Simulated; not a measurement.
# Na: single-point calculation

The run: single-point calculation of Na (I4/mmm, 1 atom in the cell). Method and program: DFT PBEsol, scalar-relativistic, plane waves, PAW, no spin polarisation.

The structure derives from a Materials Project entry. Figures and captions count atoms from 1; the log counts them from 0 in places.

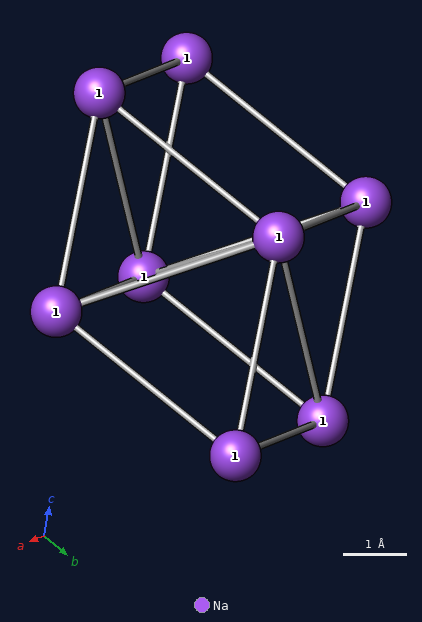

Figure 1. The structure as given in the input (ball-and-stick view of the cell of the calculation, seen slightly off an axis; atoms are numbered from 1 in the order of the input). Near neighbours in the crystal (not all of them lie inside the picture): Na has 12 Na at 3.75 to 3.78 Å.

Input
```yaml
crystal:
  lattice:
    - [-1.88829108, 1.88829108, 2.63727668]
    - [1.88829108, -1.88829108, 2.63727668]
    - [1.88829108, 1.88829108, -2.63727668]
  atoms:
    - { symbol: Na, position: [0.0, 0.0, 0.0] }
basis:
  ecutwfc: 420
  fft_grid_basis: typed
kpoints:
  mp_grid: { grid: [12, 12, 12] }
hamiltonian:
  xc: pbesol
  pseudopotentials: { kind: paw }
scf:
  occupations: { method: gaussian, width: 0.05 }
output:
  forces: true
  stress: true
  eigenvalues: true
  bader: true
  write_density: true
  volumetric_format: npy
```

Run on 1 thread of Arm Neoverse V2, 112 GiB of memory available, shared host.

Run as:
```bash
dft run input.yaml --threads 1 --pin off --max-ram 2560MiB --backend cpu --events-out ev --progress --plain --runs-dir out
```

What the program printed
```
Engine: dft, aarch64-unknown-linux-gnu
Pseudopotentials: kind: paw
Pseudopotential: Na, paw, valence charge 9, recommended cutoff 420 eV (normal), Na.paw
Functional definition: PBEsol
  exchange = pbesol_x
  correlation = pbesol_c
Crystal: 1 atoms, lattice volume = 37.614 Å³
Basis set: ecut = 420 eV, 725 PW (Γ), exchange–correlation on 54×54×54 points (8 copies of the dense FFT grid, shifted against one another)
Bands: 9, of which v1, the nominal top of the filled ones, is band 5 counted from 1 (4 counted from 0)
Symmetry: 16 space group operations
Space group: I4/mmm (ITA 139), of the structure as read, at distance tolerance 3.4e-5 Å
k-points: 163 of 1728
Non-local potential: Na, projectors of the file, l = 0: 3, l = 1: 2, l = 2: 1
PAW form: soft (Blöchl's): semilocal exchange-correlation on the pseudo side does not see the compensation charge
PAW frozen core: Na, regenerated for the run's functional, and the local potential with it (the file was generated under x = pbe(κ = 0.804, μ = 0.2195149727645171), c = pbe(β = 0.06672455060314922))
PAW one-centre angular grid: Na, 110 points (default); XC on 64 Gauss nodes
Initial density: superposition of atomic densities (neutral atoms: chi_scale 0, normalization atom), corrected by the library's trained network
Initial wavefunctions: pseudopotential atomic-orbital guess
Functional: x = pbesol(κ = 0.804, μ = 0.12345679012345678), c = pbesol(β = 0.046)
SCF iter   1: F=—  HF=-1475.871114 eV  |F-HF|=—  |Δ(HF+E_count)|=         —  Δρ=1.63e-3  dr2=4.50e-4  ethr=1.77e-3  ⟨swp⟩=5.2  Hψ=9522  notcnv=0
preconditioner: auto → none  [insulator: Δε(μ)=0.093 eV  Ē_g=7.706 eV  σ=0.050 eV  W_gap=0.74  n_scr=8 (ndim 8)  ℏωp=6.1 eV  f_vac=0.000  D(μ)=0.31/eV (n_scr^D=0)  ε∞_Penn≈1.6]
SCF iter   2: F=—  HF=-1475.870571 eV  |F-HF|=—  |Δ(HF+E_count)|=   5.44e-4  Δρ=3.17e-4  dr2=1.55e-5  ethr=5.00e-6  ⟨swp⟩=2.1  Hψ=3584  notcnv=0  defer=1
SCF iter   3: F=—  HF=-1475.870582 eV  |F-HF|=—  |Δ(HF+E_count)|=   1.12e-5  Δρ=7.60e-5  dr2=1.20e-6  ethr=1.72e-7  ⟨swp⟩=2.0  Hψ=2043  notcnv=0  defer=3
SCF iter   4: F=—  HF=-1475.870584 eV  |F-HF|=—  |Δ(HF+E_count)|=   2.58e-6  Δρ=3.02e-5  dr2=1.12e-7  ethr=1.33e-8  ⟨swp⟩=2.0  Hψ=2127  notcnv=0  defer=3
iter 5 did not close the SCF: its close was put off for the readings that it lacked (scf_convergence_deferred on its scf_iter line)
SCF iter   5: F=-1475.870584 eV  HF=-1475.870584 eV  |F-HF|=1.16e-8  |Δ(HF+E_count)|=   1.03e-7  Δρ=7.47e-6  dr2=6.68e-9  ethr=1.25e-9  ⟨swp⟩=2.0  Hψ=2044  notcnv=0  defer=3
SCF iter   6: F=-1475.870584 eV  HF=-1475.870584 eV  |F-HF|=6.82e-12  |Δ(HF+E_count)|=   6.24e-9  Δρ=1.88e-7  dr2=3.79e-12  ethr=7.42e-11  ⟨swp⟩=2.9  Hψ=5150  notcnv=0
SCF 1 converged in 6 iterations: F = -1475.870584 eV  dr2 = 3.79e-12
  greatest PAW one-centre occupation: 0.999 electrons in one spin orbital (limit 2), on the Na atom at site 0 (counted from 0), in its partial waves of l = 0
```

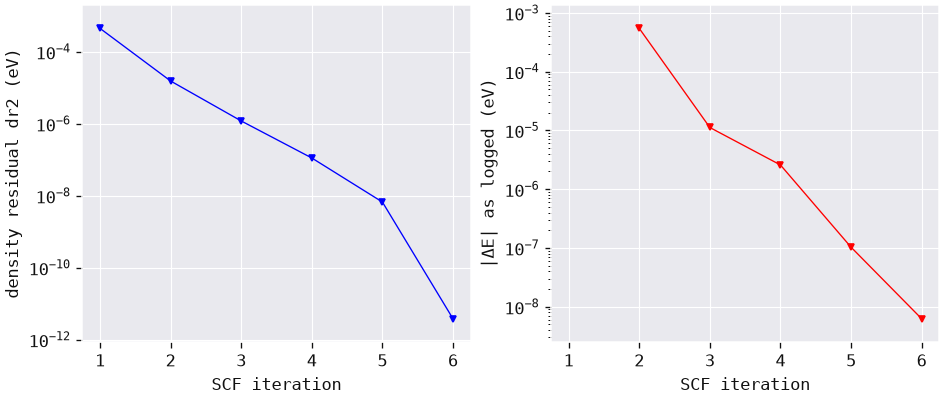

Figure 2. Convergence of the self-consistent field: density residual dr2 and size of the energy change against the SCF iteration. The residual falls at every step.

```
SCF converged after 6 iterations
Free energy (F): -1475.870584 eV
Harris-Foulkes:  -1475.870584 eV  (|F-HF|=6.82e-12)
Internal energy: -1475.870201 eV  (E = F + TS)
E sigma→0 (E₀):  -1475.870392 eV
Entropy (-TS):   -0.000384 eV (-0.384 meV/atom)
Fermi energy:    1.577837 eV
--- Per-component energies (eV) ---
  E_band       = -240.713419
  E_kinetic    = 120.124761
  E_local      = -1447.223594  (includes V_loc(G=0)·N_el)
  E_nonlocal   = 115.848658
  E_hartree    = 529.112816
  E_xc         = -37.610914
  E_vxc        = -48.611703  (∫ρ·V_xc dr)
  E_paw        = -253.454922  (= ΣΔE_a)
  E_vpaw       = -39.077207  (= ΣTr[D̂ρ^β])
  E_aug_tail   = -0.000022  (compensation charges beyond the density's cutoff)
  E_ewald      = -502.721677
  E_core_change = 0.054694  (= ΣΔE_core)
  E_smearing   = -0.000384  (= −TS)
  E_closure    = 0.000000  (closes the sum)
  Σ components = -1475.870584   (vs F -1475.870584, Δ=0.00e0)
--- Forces (eV/Å), atoms counted from 1 ---
  atom   1  Na     0.00000000     0.00000000     0.00000000
  max |Σ_I F_I| component: 4.93e-32 eV/Å
--- Stress (GPa, compression-positive) ---
       -0.278609      -0.000000       0.000000
       -0.000000      -0.278609       0.000000
        0.000000      -0.000000      -0.217296
  P = ⅓ Tr σ = -0.2582 GPa (-2.582 kbar)
--- Band table (eV; the first three rows and the last of 163) ---
  k-point 0: bands = ["-51.0752", "-23.1431", "-23.1431", "-23.1431", "-1.5876", "12.6315", "12.6315", "12.6751", "13.7372"]
  k-point 1: bands = ["-51.0751", "-23.1453", "-23.1439", "-23.1439", "-1.4367", "11.4929", "11.8025", "11.8304", "13.4550"]
  k-point 2: bands = ["-51.0746", "-23.1512", "-23.1462", "-23.1460", "-0.9866", "10.2199", "10.7327", "10.7525", "11.7678"]
  k-point 162: bands = ["-51.0729", "-23.1749", "-23.1560", "-23.1560", "3.4820", "4.0365", "7.7975", "8.6282", "8.6282"]
--- Bader charges: 1 site ---
  site symbol  charge [e]  shift [e]
     0     Na      0.0000     0.0000
  estimated error of the sums over rays = 2.6e-6 e
```

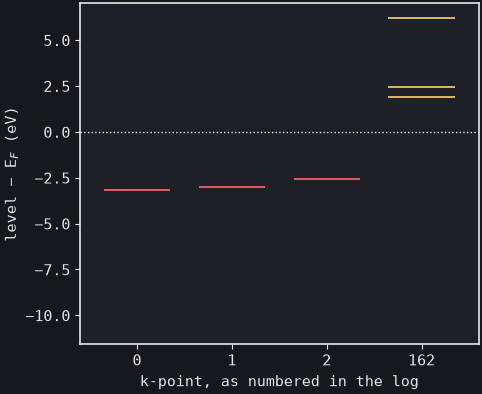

Figure 3. Kohn–Sham levels near the Fermi level (dotted) at the few k-points that the log prints; levels within 0.02 eV of each other stand side by side. The system is metallic on the full mesh.

Summary

| quantity | value |
| --- | --- |
| outcome | converged |
| space group (tolerance 0.01 Å) | I4/mmm (139) |
| electrons treated | 9 |
| free energy | −1475.8706 eV |
| Fermi energy | 1.578 eV |
| gap on the k-point mesh | none (metallic) |
| pressure | −0.26 GPa |
| largest force (length of the vector) | under 0.001 eV/Å |
| wall time | 5.2 s |
| peak memory | 0.3 GiB |
